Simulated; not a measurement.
## Single-point calculation of CHF3

The run: single-point calculation of CHF3 (molecule in a box, 5 atoms in the cell). Method and program: DFT PBE+D3(BJ), scalar-relativistic, plane waves, PAW, no spin polarisation.

The structure derives from an entry of the Crystallography Open Database. It belongs to a series of runs on one base structure; here: the molecular layer at its places in the relaxed adsorbed structure. Figures and captions count atoms from 1; the log counts them from 0 in places.

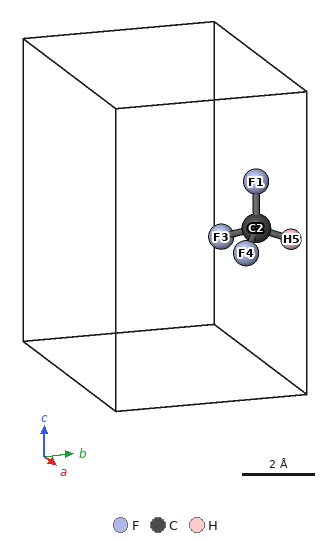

Figure 1. The structure as given in the input (ball-and-stick view of the cell of the calculation, with the vacuum cut short, seen slightly off an axis; atoms are numbered from 1 in the order of the input). An atom can appear more than once, as a periodic image.

**Input**
```yaml
crystal:
  lattice:
    - [8.0267120191, 0.0, 0.0]
    - [0.0, 5.6757424993, 0.0]
    - [0.0, 0.0, 28.6346497646]
  atoms:
    - { symbol: F, position: [0.7387379658, 0.8609576432, 0.7222324378] }
    - { symbol: C, position: [0.7444734846, 0.8597385815, 0.6752920657] }
    - { symbol: F, position: [0.6094326334, 0.7412332478, 0.659102815] }
    - { symbol: F, position: [0.8821575063, 0.7390782556, 0.6617538816] }
    - { symbol: H, position: [0.7467702944, 1.039759986, 0.6611299732] }
basis:
  ecutwfc: 420
kpoints:
  mp_grid: { grid: [2, 3, 1] }
hamiltonian:
  xc: pbe
  dispersion: d3bj
scf:
  occupations: { method: gaussian, width: 0.05 }
output:
  forces: true
  eigenvalues: true
  write_density: true
  volumetric_format: npy
efield:
  axis: 3
  dipole_correction: true
  ramp_width: 0.04
```

Launched with:
```bash
dft run input.yaml --threads 4 --pin off --max-ram 10240MiB --backend cpu --events-out ev --progress --plain --runs-dir out
```

**Log**
```
Engine: dft, x86_64-unknown-linux-gnu
Pseudopotentials: kind: paw
Pseudopotential: F, paw, valence charge 7, recommended cutoff 420 eV (normal), F.paw
Pseudopotential: C, paw, valence charge 4, recommended cutoff 420 eV (normal), C.paw
Pseudopotential: H, paw, valence charge 1, recommended cutoff 420 eV (normal), H.paw
Functional definition: PBE
  parameter kappa = 0.804
  parameter beta = 0.06672455060314922
  exchange = pbe_x(kappa = kappa, mu = beta*pi^2/3)
  correlation = pbe_c(beta = beta)
Crystal: 5 atoms, lattice volume = 1304.525 Å³
Basis set: ecut = 420 eV, 25647 PW (Γ), exchange–correlation on 108×80×384 points (8 copies of the dense FFT grid, shifted against one another)
Bands: 18, of which v1, the nominal top of the filled ones, is band 13 counted from 1 (12 counted from 0)
Symmetry: 1 space group operations
Space group: P1 (ITA 1), of the structure as read, at distance tolerance 1.1e-4 Å
k-points: 4 of 6 (time reversal used)
Non-local potential: F, projectors of the file, l = 0: 2, l = 1: 2, l = 2: 1
Non-local potential: C, projectors of the file, l = 0: 2, l = 1: 2, l = 2: 1
Non-local potential: H, projectors of the file, l = 0: 2, l = 1: 1
PAW form: soft (Blöchl's): semilocal exchange-correlation on the pseudo side does not see the compensation charge
PAW one-centre angular grid: F, 110 points (default); XC on 64 Gauss nodes
PAW one-centre angular grid: C, 110 points (default); XC on 64 Gauss nodes
PAW one-centre angular grid: H, 110 points (default); XC on 64 Gauss nodes
Initial density: superposition of atomic densities (neutral atoms: chi_scale 0, normalization atom), corrected by the library's trained network
Initial wavefunctions: pseudopotential atomic-orbital guess
Functional: x = pbe(κ = 0.804, μ = 0.2195149727645171), c = pbe(β = 0.06672455060314922)
SCF iter   1: F=—  HF=-2690.856587 eV  |F-HF|=—  |Δ(HF+E_count)|=         —  Δρ=1.36e-3  dr2=2.46e-2  ethr=1.77e-3  p=-0.061 e·Å  D=-8.47e-3 V/Å  ΔV_dip=0.24 eV  dr2_dipole=1.14e-4  V_vac-E_F(+/−)=5.62/5.38 eV  ⟨swp⟩=8.2  Hψ=505  notcnv=0
efield: sawtooth ramp at fractional position 0.1707 (placed from the atoms, in the widest stretch of the axis that holds none; the zero of the levels goes with the place), width 0.0400; the density the first Hamiltonian is built on has a dipole p = -0.061 e·Å; the dipole correction subtracts the counter field D = -8.47e-3 V/Å, which shifts the + side's vacuum level by +0.24 eV against the − side's; the planar-averaged density in the ramp window peaks in size at 6.9e-7 e/Å³
preconditioner: auto → Resta (q_TF=auto, 1.421 Å⁻¹)  ε∞=1.1  [insulator: Δε(μ)=8.779 eV  Ē_g=12.927 eV  σ=0.050 eV  W_gap=1.00  n_scr=64 (ndim 8)  ℏωp=4.6 eV  f_vac=0.913  D(μ)=0.00/eV (n_scr^D=0)  ε∞_Penn≈1.1  vacuum switching on, ρ_ref=1.2e-2 e/Å³]
SCF iter   2: F=—  HF=-2690.851967 eV  |F-HF|=—  |Δ(HF+E_count)|=   4.62e-3  Δρ=7.39e-4  dr2=3.60e-3  ethr=9.46e-5  p=-0.081 e·Å  D=-1.12e-2 V/Å  ΔV_dip=0.32 eV  dr2_dipole=1.74e-5  V_vac-E_F(+/−)=5.54/5.22 eV  ⟨swp⟩=2.0  Hψ=160  notcnv=0  defer=4
SCF iter   3: F=—  HF=-2690.852111 eV  |F-HF|=—  |Δ(HF+E_count)|=   1.44e-4  Δρ=2.38e-4  dr2=6.19e-4  ethr=1.39e-5  p=-0.088 e·Å  D=-1.22e-2 V/Å  ΔV_dip=0.35 eV  dr2_dipole=3.66e-6  V_vac-E_F(+/−)=5.53/5.18 eV  ⟨swp⟩=2.0  Hψ=122  notcnv=0  defer=4
SCF iter   4: F=—  HF=-2690.852655 eV  |F-HF|=—  |Δ(HF+E_count)|=   5.43e-4  Δρ=9.55e-5  dr2=1.45e-4  ethr=2.38e-6  p=-0.091 e·Å  D=-1.26e-2 V/Å  ΔV_dip=0.36 eV  dr2_dipole=1.05e-6  V_vac-E_F(+/−)=5.52/5.16 eV  ⟨swp⟩=2.0  Hψ=124  notcnv=0  defer=4
SCF iter   5: F=—  HF=-2690.852901 eV  |F-HF|=—  |Δ(HF+E_count)|=   2.47e-4  Δρ=2.24e-5  dr2=7.68e-6  ethr=5.59e-7  p=-0.094 e·Å  D=-1.30e-2 V/Å  ΔV_dip=0.37 eV  dr2_dipole=4.18e-8  V_vac-E_F(+/−)=5.51/5.13 eV  ⟨swp⟩=2.0  Hψ=122  notcnv=0  defer=4
SCF iter   6: F=—  HF=-2690.853091 eV  |F-HF|=—  |Δ(HF+E_count)|=   1.90e-4  Δρ=7.55e-6  dr2=4.84e-7  ethr=2.96e-8  p=-0.094 e·Å  D=-1.31e-2 V/Å  ΔV_dip=0.37 eV  dr2_dipole=3.73e-9  V_vac-E_F(+/−)=5.50/5.13 eV  ⟨swp⟩=2.0  Hψ=126  notcnv=0  defer=4
SCF iter   7: F=-2690.853093 eV  HF=-2690.853093 eV  |F-HF|=3.90e-8  |Δ(HF+E_count)|=   1.96e-6  Δρ=2.55e-6  dr2=4.86e-8  ethr=3.85e-10  p=-0.094 e·Å  D=-1.31e-2 V/Å  ΔV_dip=0.37 eV  dr2_dipole=9.81e-11  V_vac-E_F(+/−)=5.50/5.12 eV  ⟨swp⟩=16.0  Hψ=491  notcnv=0
SCF 1 converged in 7 iterations: F = -2690.853093 eV  dr2 = 4.86e-8
  greatest PAW one-centre occupation: 0.933 electrons in one spin orbital (limit 2), on the F atom at site 0 (counted from 0), in its partial waves of l = 0
SCF converged after 7 iterations
Free energy (F): -2690.853093 eV
Harris-Foulkes:  -2690.853093 eV  (|F-HF|=3.90e-8)
Internal energy: -2690.853093 eV  (E = F + TS)
E sigma→0 (E₀):  -2690.853093 eV
Fermi energy:    -5.001006 eV
Dipole field:    D = -0.013072 V/Å  (p = -0.094238 e·Å, saw-weighted, corrected)
Work function:   Φ+ = 5.4984 eV   Φ− = 5.1241 eV
Levels:          The Fermi level and band energies are counted from a zero that moves with the ramp; work functions are not
--- Per-component energies (eV) ---
  E_band       = -434.139051
  E_kinetic    = 718.499294
  E_local      = -9485.080740  (includes V_loc(G=0)·N_el)
  E_nonlocal   = 247.581544
  E_hartree    = 4331.608726
  E_xc         = -293.010124
  E_vxc        = -373.503550  (∫ρ·V_xc dr)
  E_paw        = -700.680670  (= ΣΔE_a)
  E_vpaw       = -204.750621  (= ΣTr[D̂ρ^β])
  E_aug_tail   = 0.004775  (compensation charges beyond the density's cutoff)
  E_efield     = 0.000616  (sawtooth field / dipole correction)
  E_vefield    = -0.108603  (∫n·V_field dr)
  E_ewald      = 2490.272552
  E_disp       = -0.049067  (pairwise vdW)
  E_smearing   = -0.000000  (= −TS)
  E_closure    = -0.000000  (closes the sum)
  Σ components = -2690.853093   (vs F -2690.853093, Δ=0.00e0)
--- Forces (eV/Å), atoms counted from 1 ---
  atom   1  F     -0.00285107     0.04570358    -0.00260391
  atom   2  C     -0.00793208    -0.26495909    -0.14910387
  atom   3  F      0.07921884     0.10940137     0.05843609
  atom   4  F     -0.07316494     0.11050201     0.04381829
  atom   5  H      0.00473277    -0.00062323     0.04960608
  max |Σ_I F_I| component: 1.53e-4 eV/Å
--- Band table (eV) ---
  k-point 0: bands = ["-32.8963", "-30.7293", "-30.6352", "-17.7235", "-14.6658", "-14.4651", "-14.4427", "-11.0991", "-11.0808", "-10.1910", "-10.1587", "-9.6001", "-9.3997", "-0.6405", "0.1012", "0.2972", "0.7075", "0.8026"]
  k-point 1: bands = ["-32.8962", "-30.7293", "-30.6352", "-17.7265", "-14.6725", "-14.4647", "-14.4437", "-11.0992", "-11.0800", "-10.1899", "-10.1606", "-9.6000", "-9.3619", "-0.2861", "0.5669", "0.7927", "0.9592", "1.2000"]
  k-point 2: bands = ["-32.8963", "-30.7293", "-30.6352", "-17.7234", "-14.6656", "-14.4648", "-14.4430", "-11.0988", "-11.0811", "-10.1908", "-10.1599", "-9.6004", "-9.3995", "-0.2490", "-0.0407", "0.4674", "0.7948", "0.8495"]
  k-point 3: bands = ["-32.8962", "-30.7293", "-30.6352", "-17.7264", "-14.6723", "-14.4644", "-14.4439", "-11.0989", "-11.0805", "-10.1897", "-10.1618", "-9.6005", "-9.3618", "0.0054", "0.4646", "0.8743", "1.3097", "1.3156"]
```

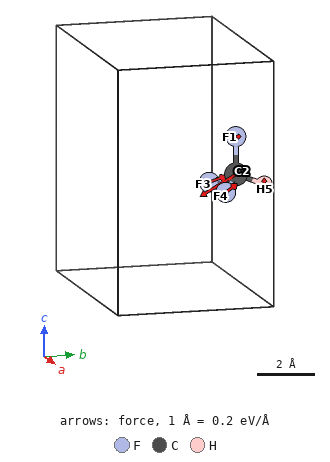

Figure 2. Forces on the atoms as red arrows (ball-and-stick view of the cell of the calculation, with the vacuum cut short, seen slightly off an axis; atoms are numbered from 1 in the order of the input). The largest act on C2 (0.30 eV/Å); F3 (0.15 eV/Å); F4 (0.14 eV/Å). The geometry is not a stationary point of this energy.

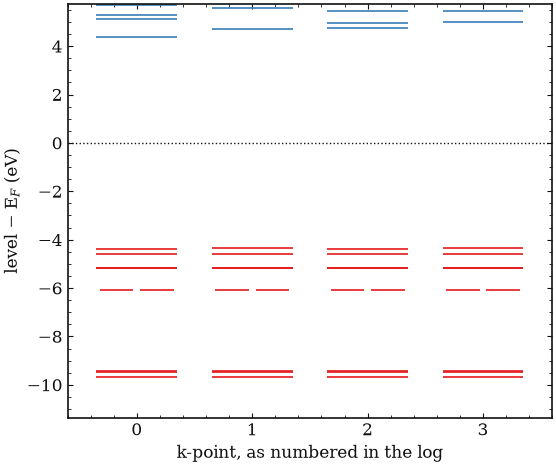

Figure 3. Kohn–Sham levels near the Fermi level (dotted) at the few k-points that the log prints; levels within 0.02 eV of each other stand side by side. Among these points the highest filled and lowest empty levels are 8.72 eV apart, which is the gap on the mesh.

**Summary**

- outcome: converged
- electrons treated: 26
- free energy: −2690.8531 eV
- Fermi energy: −5.001 eV
- gap on the k-point mesh: 8.72 eV
- largest force (length of the vector): 0.304 eV/Å
- hardware: 4 threads of Intel Xeon @ 2.50GHz (Skylake/Cascade Lake), 189 GiB of memory available, shared host
- wall time: 8.8 s (CPU time 27 s)
- peak memory: 1.1 GiB
